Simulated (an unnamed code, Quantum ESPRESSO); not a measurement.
# BN (F-43m): phonons by linear response, part 2 of 4

Wanted: phonon bands, density of states and zone-centre response of BN (F-43m).

Quantum ESPRESSO 7.5; DFT PBE, scalar-relativistic, plane waves, GBRV ultrasoft pseudopotentials.

So far. Step 3 (Relaxation): Little changed from the start: no atom moved by 0.005 Å and no cell edge by 0.1 %. Step 4 (Ground state): The cell stands at 0.27 GPa, close enough for stiff modes, while soft ones can move. The relaxed cell has a = 3.623 Å (conventional setting).

**5. Phonons on a q mesh**

Linear response treats each wavevector in the unit cell, with no supercell; the 4×4×4 mesh fixes the range of the force constants to be had.

Input file ph.in:

```
phonons
&inputph
   prefix = 'x'
   outdir = './tmp'
   fildyn = 'x.dyn'
   tr2_ph = 1.0d-18
   epsil = .true.
   ldisp = .true.
   nq1 = 4
   nq2 = 4
   nq3 = 4
/
```

Launch:

```bash
OMP_NUM_THREADS=1 mpirun -n 4 ph.x -nk 4 -in ph.in > ph.out
```

Numbers of over 12 decimals in the logs are rounded to 6 here.

The log of the run:

```text
[banners, grids, parts of the stress and lines that vanish by symmetry left out]
[banner, memory and clock lines left out]
Program PHONON v.7.5

[...]
Exchange-correlation= PBE
                           (   1   4   3   4   0   0   0)
[...]
(   8 q-points):
[...]
kinetic-energy cut-off    =      45.0000  Ry
     charge density cut-off    =     270.0000  Ry
     convergence threshold     =      1.0E-18
[...]
Exchange-correlation= PBE
                           (   1   4   3   4   0   0   0)
[...]
q = (   0.0000000   0.0000000   0.0000000 )
     25 Sym.Ops. (with q -> -q+G )
     G cutoff =  320.6648  (   5985 G-vectors)     FFT grid: ( 25, 25, 25)
     G cutoff =  213.7766  (   3287 G-vectors)  smooth grid: ( 24, 24, 24)
     number of k points=    72
[...]
Mode symmetry, T_d (-43m)  point group:
[...]
Dielectric constant
[...]
End of electric fields calculation
          Dielectric constant in cartesian axis
          (       4.606452314       0.000000000       0.000000000 )
          (       0.000000000       4.606452314      -0.000000000 )
          (       0.000000000       0.000000000       4.606452314 )
          Effective charges (d Force / dE) in cartesian axis without acoustic sum rule applied (asr)
           atom    1  B     Mean Z*:        1.91708
      Ex  (        1.91708        0.00000        0.00000 )
      Ey  (        0.00000        1.91708        0.00000 )
      Ez  (        0.00000       -0.00000        1.91708 )
           atom    2  N     Mean Z*:       -1.91858
      Ex  (       -1.91858        0.00000       -0.00000 )
      Ey  (       -0.00000       -1.91858       -0.00000 )
      Ez  (       -0.00000       -0.00000       -1.91858 )
          Effective charges Sum: Mean:       -0.00150
[...]
Effective charges (d Force / dE) in cartesian axis with asr applied:
           atom    1  B     Mean Z*:        1.91783
[...]
atom    2  N     Mean Z*:       -1.91783
[...]
Representation #   1 modes #   1   2   3
[...]
End of self-consistent calculation
     Convergence has been achieved
     Representation #   2 modes #   4   5   6
[...]
End of self-consistent calculation
     Convergence has been achieved
[...]
Dielectric constant in cartesian axis
          (       4.606452314       0.000000000       0.000000000 )
          (       0.000000000       4.606452314      -0.000000000 )
          (       0.000000000       0.000000000       4.606452314 )
          Effective charges (d Force / dE) in cartesian axis without acoustic sum rule applied (asr)
           atom    1  B     Mean Z*:        1.91708
      Ex  (        1.91708        0.00000        0.00000 )
      Ey  (        0.00000        1.91708        0.00000 )
      Ez  (        0.00000       -0.00000        1.91708 )
           atom    2  N     Mean Z*:       -1.91858
      Ex  (       -1.91858        0.00000       -0.00000 )
      Ey  (       -0.00000       -1.91858       -0.00000 )
      Ez  (       -0.00000       -0.00000       -1.91858 )
          Effective charges Sum: Mean:       -0.00150
[...]
Effective charges (d Force / dE) in cartesian axis with asr applied:
           atom    1  B     Mean Z*:        1.91783
[...]
atom    2  N     Mean Z*:       -1.91783
[...]
Effective charges (d P / du) in cartesian axis
[...]
q = (    0.000000000   0.000000000   0.000000000 )
[...]
freq (    1) =       0.788970 [THz] =      26.317202 [cm-1]
     freq (    2) =       0.788970 [THz] =      26.317202 [cm-1]
     freq (    3) =       0.788970 [THz] =      26.317202 [cm-1]
     freq (    4) =      30.810520 [THz] =    1027.728338 [cm-1]
     freq (    5) =      30.810520 [THz] =    1027.728338 [cm-1]
     freq (    6) =      30.810520 [THz] =    1027.728338 [cm-1]
[...]
Mode symmetry, T_d (-43m)  point group:
     freq (   1-   3) =         26.3  [cm-1]   --> T_2  G_15 P_4   I+R
     freq (   4-   6) =       1027.7  [cm-1]   --> T_2  G_15 P_4   I+R
[...]
Mode symmetry, C_3v (3m)   point group:
[...]
Representation #   1 mode #   1
[...]
End of self-consistent calculation
     Convergence has been achieved
     Representation #   2 mode #   2
[...]
End of self-consistent calculation
     Convergence has been achieved
     Representation #   3 modes #   3   4
[...]
Convergence has been achieved
     Representation #   4 modes #   5   6
[...]
Convergence has been achieved
[...]
q = (   -0.250000000   0.250000000  -0.250000000 )
[...]
freq (    1) =      10.515307 [THz] =     350.752898 [cm-1]
     freq (    2) =      10.515307 [THz] =     350.752898 [cm-1]
     freq (    3) =      18.634353 [THz] =     621.575126 [cm-1]
     freq (    4) =      29.850033 [THz] =     995.689934 [cm-1]
     freq (    5) =      29.850033 [THz] =     995.689934 [cm-1]
     freq (    6) =      36.830787 [THz] =    1228.542814 [cm-1]
[...]
Mode symmetry, C_3v (3m)   point group:
     freq (   1-   2) =        350.8  [cm-1]   --> E    L_3
     freq (   3-   3) =        621.6  [cm-1]   --> A_1  L_1
     freq (   4-   5) =        995.7  [cm-1]   --> E    L_3
     freq (   6-   6) =       1228.5  [cm-1]   --> A_1  L_1
[...]
Mode symmetry, C_3v (3m)   point group:
[...]
Representation #   1 mode #   1
[...]
Convergence has been achieved
     Representation #   2 mode #   2
[...]
Convergence has been achieved
     Representation #   3 modes #   3   4
[...]
Convergence has been achieved
     Representation #   4 modes #   5   6
[...]
Convergence has been achieved
[...]
q = (    0.500000000  -0.500000000   0.500000000 )
[...]
freq (    1) =      14.519123 [THz] =     484.305804 [cm-1]
     freq (    2) =      14.519123 [THz] =     484.305804 [cm-1]
[...]
Mode symmetry, C_3v (3m)   point group:
     freq (   1-   2) =        484.3  [cm-1]   --> E    L_3
     freq (   3-   3) =        955.8  [cm-1]   --> A_1  L_1
     freq (   4-   5) =        966.9  [cm-1]   --> E    L_3
     freq (   6-   6) =       1124.8  [cm-1]   --> A_1  L_1
[...]
Mode symmetry, C_2v (mm2)  point group:
[...]
Convergence has been achieved
[...]
Convergence has been achieved
[...]
Convergence has been achieved
[...]
Convergence has been achieved
[...]
q = (    0.000000000   0.500000000   0.000000000 )
[...]
Mode symmetry, C_2v (mm2)  point group:
     freq (   1-   1) =        467.5  [cm-1]   --> B_1  D_3  S_3
     freq (   2-   2) =        467.5  [cm-1]   --> B_2  D_4  S_4
     freq (   3-   3) =        642.9  [cm-1]   --> A_1  D_1  S_1
     freq (   4-   4) =        977.0  [cm-1]   --> B_1  D_3  S_3
     freq (   5-   5) =        977.0  [cm-1]   --> B_2  D_4  S_4
     freq (   6-   6) =       1239.8  [cm-1]   --> A_1  D_1  S_1
[...]
Mode symmetry, C_s (m)     point group:
[...]
q = (    0.750000000  -0.250000000   0.750000000 )
[...]
Mode symmetry, C_s (m)     point group:
     freq (   1-   1) =        600.0  [cm-1]   --> A''
     freq (   2-   2) =        712.1  [cm-1]   --> A'
     freq (   3-   3) =        871.5  [cm-1]   --> A'
     freq (   4-   4) =        928.8  [cm-1]   --> A''
     freq (   5-   5) =        970.7  [cm-1]   --> A'
     freq (   6-   6) =       1111.3  [cm-1]   --> A'
[...]
Mode symmetry, C_s (m)     point group:
[...]
q = (    0.500000000   0.000000000   0.500000000 )
[...]
Mode symmetry, C_s (m)     point group:
     freq (   1-   1) =        528.5  [cm-1]   --> A''
     freq (   2-   2) =        682.5  [cm-1]   --> A'
     freq (   3-   3) =        775.2  [cm-1]   --> A'
     freq (   4-   4) =        943.4  [cm-1]   --> A''
     freq (   5-   5) =       1004.8  [cm-1]   --> A'
     freq (   6-   6) =       1127.7  [cm-1]   --> A'
[...]
Mode symmetry, D_2d (-42m) point group:
[...]
Representation #   3 modes #   3   4
[...]
Convergence has been achieved
     Representation #   4 modes #   5   6
[...]
Convergence has been achieved
[...]
q = (    0.000000000  -1.000000000   0.000000000 )
[...]
freq (    5) =      29.941226 [THz] =     998.731781 [cm-1]
     freq (    6) =      34.178175 [THz] =    1140.061209 [cm-1]
[...]
Mode symmetry, D_2d (-42m) point group:
     freq (   1-   2) =        697.0  [cm-1]   --> E    X_5  W_3
     freq (   3-   4) =        885.9  [cm-1]   --> E    X_5  W_3
     freq (   5-   5) =        998.7  [cm-1]   --> A_1  X_1  W_1
     freq (   6-   6) =       1140.1  [cm-1]   --> B_2  X_3  W_2
[...]
Mode symmetry, S_4 (-4)    point group:
[...]
Convergence has been achieved
[...]
Convergence has been achieved
[...]
Convergence has been achieved
[...]
Convergence has been achieved
     Representation #   5 mode #   5
[...]
End of self-consistent calculation
     Convergence has been achieved
     Representation #   6 mode #   6
[...]
End of self-consistent calculation
     Convergence has been achieved
[...]
q = (   -0.500000000  -1.000000000   0.000000000 )
[...]
freq (    1) =      23.147189 [THz] =     772.107100 [cm-1]
     freq (    2) =      24.048579 [THz] =     802.174256 [cm-1]
     freq (    3) =      25.876212 [THz] =     863.137535 [cm-1]
     freq (    4) =      28.487125 [THz] =     950.228213 [cm-1]
     freq (    5) =      28.905266 [THz] =     964.175885 [cm-1]
     freq (    6) =      29.618405 [THz] =     987.963662 [cm-1]
[...]
Mode symmetry, S_4 (-4)    point group:
     freq (   1-   1) =        772.1  [cm-1]   --> B    W_3
     freq (   2-   2) =        802.2  [cm-1]   --> E    W_4
     freq (   3-   3) =        863.1  [cm-1]   --> A    W_1
     freq (   4-   4) =        950.2  [cm-1]   --> E    W_4
     freq (   5-   5) =        964.2  [cm-1]   --> E*   W_2
     freq (   6-   6) =        988.0  [cm-1]   --> B    W_3
```

This step gave:

```
miss of the charge sum rule                                        : 0.001500 e
largest acoustic frequency at the zone centre before the sum rule  : 26.32 cm⁻¹
highest optical zone-centre mode (no LO-TO term)                   : 1028 cm⁻¹
lowest optical zone-centre mode                                    : 1028 cm⁻¹
mean high-frequency dielectric constant                            : 4.606
largest Born charge in size (third of the trace)                   : 1.919 e
lowest mode on the q mesh (acoustic ones at the zone centre apart) : 350.8 cm⁻¹
```

Frequencies (cm⁻¹) at each irreducible wavevector; negative means imaginary. Frequencies by wavevector:

```
  q (fractions)  star  mode 1  mode 2  mode 3  mode 4  mode 5  mode 6
          0 0 0     1   26.32   26.32   26.32    1028    1028    1028
       0 0 0.25     8   350.8   350.8   621.6   995.7   995.7    1229
       0 0 -0.5     4   484.3   484.3   955.8   966.9   966.9    1125
    0 0.25 0.25     6   467.5   467.5   642.9     977     977    1240
    0 0.25 -0.5    24     600   712.1   871.5   928.8   970.7    1111
   0 0.25 -0.25    12   528.5   682.5   775.2   943.4    1005    1128
    0 -0.5 -0.5     3     697     697   885.9   885.9   998.7    1140
0.25 -0.5 -0.25     6   772.1   802.2   863.1   950.2   964.2     988
```

Born charge (rows field, columns displacement), before the sum rule (e), principal values of the symmetric part by kind of site:

```
atom  atoms with these values    low  middle   high   mean
  B1                        1   1.92    1.92   1.92   1.92
  N2                        1  -1.92   -1.92  -1.92  -1.92
```

In full for N2:

```
-1.92  0.00  0.00
 0.00 -1.92  0.00
 0.00  0.00 -1.92
```

High-frequency dielectric tensor:

```
4.61 0.00 0.00
0.00 4.61 0.00
0.00 0.00 4.61
```

The acoustic modes at Γ come out as far as 26.3 cm⁻¹ from zero, where they should vanish, a sizeable error of basis and grid; the Born charges miss their sum rule by 0.0015 e, which is good.

**6. Force constants in real space**

The dynamical matrices of the mesh are Fourier-transformed to force constants in real space, after the long-range dipole part is taken out.

Input file q2r.in:

```
&input
   fildyn = 'x.dyn'
   zasr = 'simple'
   flfrc = 'x.fc'
/
```

Launch:

```bash
q2r.x < q2r.in > q2r.out
```

The log of the run:

```text
[banners, grids, parts of the stress and lines that vanish by symmetry left out]
[banner, memory and clock lines left out]
Program Q2R v.7.5

  reading grid info from file x.dyn0

  reading force constants from file x.dyn1
 macroscopic fields = T
   4.60645   0.00000   0.00000
   0.00000   4.60645   0.00000
[...]
na=            1
[...]
na=            2
[...]
-0.00000  -1.91858  -0.00000
  -0.00000  -0.00000  -1.91858
  alpha Ewald:    1.187648
  nqs=            1
 q=   0.00000000  0.00000000  0.00000000
  reading force constants from file x.dyn2
  alpha Ewald:    1.187648
  nqs=            8
 q=  -0.25000000  0.25000000 -0.25000000
[...]
reading force constants from file x.dyn7
  alpha Ewald:    1.187648
  nqs=            3
[...]
reading force constants from file x.dyn8
  alpha Ewald:    1.187648
  nqs=            6
[...]
q=   0.00000000 -0.50000000 -1.00000000
 q=   0.00000000  0.50000000 -1.00000000

      q-space grid ok, #points =   64

      fft-check success (sum of imaginary terms < 10^-12)
```

**7. Dispersion**

From the force constants any wavevector is cheap; points of the mesh come back as solved, but for the sum rule and, in polar crystals, the LO-TO term at Γ; the rest is interpolation.

Input file matdyn.in:

```
&input
   asr = 'simple'
   flfrc = 'x.fc'
   flfrq = 'x.freq'
   flvec = 'x.modes'
   q_in_band_form = .true.
   q_in_cryst_coord = .true.
/
8
  0.0000000   0.0000000   0.0000000  12  ! GAMMA
 -0.0000000   0.5000000   0.5000000  12  ! X
 -0.0000000   0.6250000   0.3750000   1  ! U
 -0.3750000   0.3750000  -0.0000000  12  ! K
  0.0000000   0.0000000   0.0000000  12  ! GAMMA
 -0.0000000   0.5000000   0.0000000  12  ! L
 -0.2500000   0.5000000   0.2500000  12  ! W
 -0.0000000   0.5000000   0.5000000   1  ! X
```

Launch:

```bash
matdyn.x -in matdyn.in > matdyn.out
```

The log of the run:

```text
[banner, memory and clock lines left out]
Program MATDYN v.7.5

 mass for atomic type   1 not given; uses mass from file x.fc
 mass for atomic type   2 not given; uses mass from file x.fc
```

This step gave:

```yaml
lowest_frequency_on_the_path: 0 cm⁻¹
```

Matdyn.x, sum rule simple. Phonon branches along the path, in cm⁻¹:

```
    point  branch 1  branch 2  branch 3  branch 4  branch 5  branch 6
        Γ         0         0         0      1027      1027      1264
        X       696       696       885       885       999      1140
        U       659       852       865       899       958      1066
jump to K       659       852       865       899       958      1066
        Γ         0         0         0      1027      1027      1264
        L       484       484       956       966       966      1124
        W       771       802       863       950       964       988
        X       696       696       885       885       999      1140
```

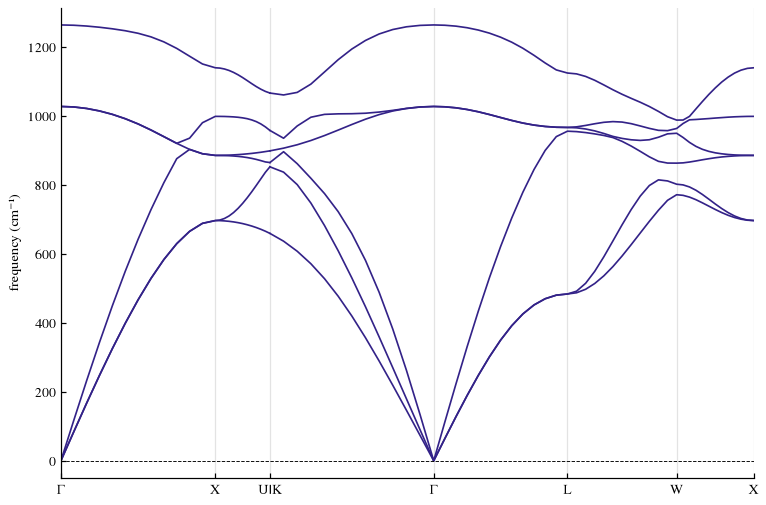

Phonon branches along the path.

All branches are real along the path.

**8. Sums over the zone**

Sums over the zone need many more wavevectors than were solved, so the interpolation is sampled on a dense mesh.

Input file matdyn.in:

```
&input
   asr = 'simple'
   flfrc = 'x.fc'
   dos = .true.
   fldos = 'x.dos'
   nk1 = 22
   nk2 = 22
   nk3 = 22
   deltaE = 1.0
/
```

Launch:

```bash
matdyn.x -in matdyn.in > matdyn.out
```

The log of the run:

```text
[banner, memory and clock lines left out]
Program MATDYN v.7.5

 mass for atomic type   1 not given; uses mass from file x.fc
 mass for atomic type   2 not given; uses mass from file x.fc
```

This step gave:

| Property | Result |
| --- | --- |
| share of modes beyond 3i cm⁻¹ on the dense interpolated mesh | 0 |
| zero-point energy per atom | 155.9 meV |
| heat capacity at 300 K | 8.277 J/(mol atoms K) |
| vibrational entropy at 300 K | 3.48 J/(mol atoms K) |

The phonon density of states has structure finer than the step of the table below, so its rows give means over 50 cm⁻¹, whole bins alone (the curve runs from 0 to 1264 cm⁻¹). Peaks (cm⁻¹: height): total 872.0: 0.0135, 984.0: 0.0327, 1064.0: 0.00656; B 984.0: 0.0180, 1064.0: 0.00406; N 872.0: 0.00964, 928.0: 0.00889, 984.0: 0.0147, 1064.0: 0.0025.

Tetrahedra. Phonon density of states against wavenumber; means over each step; values in 1/cm⁻¹/cell:

```
wavenumber (cm⁻¹)    total        B        N
               50   1.0e-5   3.3e-6   5.2e-6
              100   7.7e-5   3.3e-5   4.2e-5
              150   1.9e-4   8.7e-5   1.1e-4
              200   3.6e-4   1.6e-4   2.0e-4
              250   5.9e-4   2.6e-4   3.3e-4
              300   9.0e-4   4.0e-4   5.1e-4
              350  0.00133   5.8e-4   7.5e-4
              400  0.00196   8.6e-4  0.00109
              450  0.00302  0.00133  0.00169
              500  0.00504  0.00221  0.00283
              550  0.00564  0.00250  0.00314
              600  0.00607  0.00273  0.00334
              650  0.00655  0.00299  0.00356
              700  0.00626  0.00291  0.00335
              750  0.00475  0.00211  0.00264
              800  0.00476  0.00197  0.00279
              850  0.00552  0.00187  0.00365
              900   0.0120  0.00540  0.00655
              950   0.0185  0.00976  0.00869
             1000   0.0167  0.00916  0.00756
             1050  0.00383  0.00234  0.00149
             1100  0.00553  0.00375  0.00179
             1150  0.00460  0.00305  0.00155
             1200  0.00376  0.00230  0.00145
```

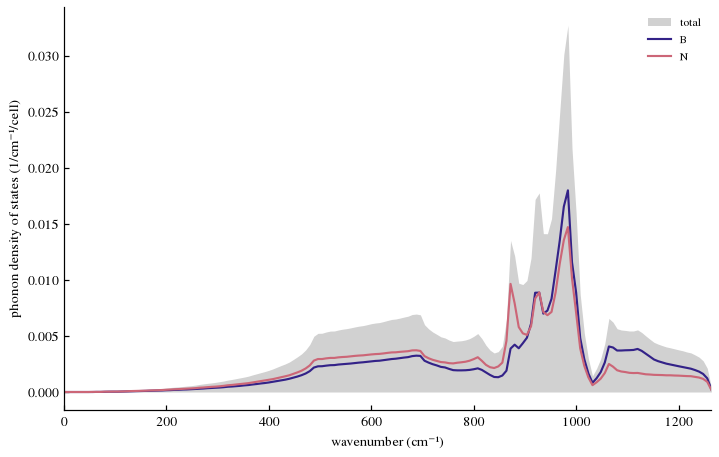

Phonon density of states against wavenumber.

Harmonic thermodynamic functions per atom, summed over the density of states scaled to three modes an atom; melting is ignored. Thermodynamic functions:

```
T (K)  F_vib (meV/atom)  S (J/mol-atom/K)  C_V (J/mol-atom/K)
    0             155.9                 0                   0
   50             155.9             0.011               0.037
  100             155.8             0.118               0.412
  200             155.3              1.17               3.486
  300               153              3.48               8.277
  400             147.8             6.468               12.53
  500             139.5              9.62               15.66
  600               128             12.68               17.86
  700             113.3             15.56               19.42
  800             95.77             18.23               20.54
  900             75.58              20.7               21.36
 1000             52.92             22.98               21.98
```

At 300 K the heat capacity has reached 33 % of the Dulong-Petit value.

[end of part 2 of 4]

[Host names and launcher messages were left out of these logs when they were recorded.]

[Logs are printed without paths, hosts, clocks, repeated set-up lines and the standing remarks that a program may print on its own settings, such as how far it seeks lower states.]

[Hosts, paths, dates, database ids (printed as entryN), source tags and the programs' standing remarks are cut or masked in the printed files.]
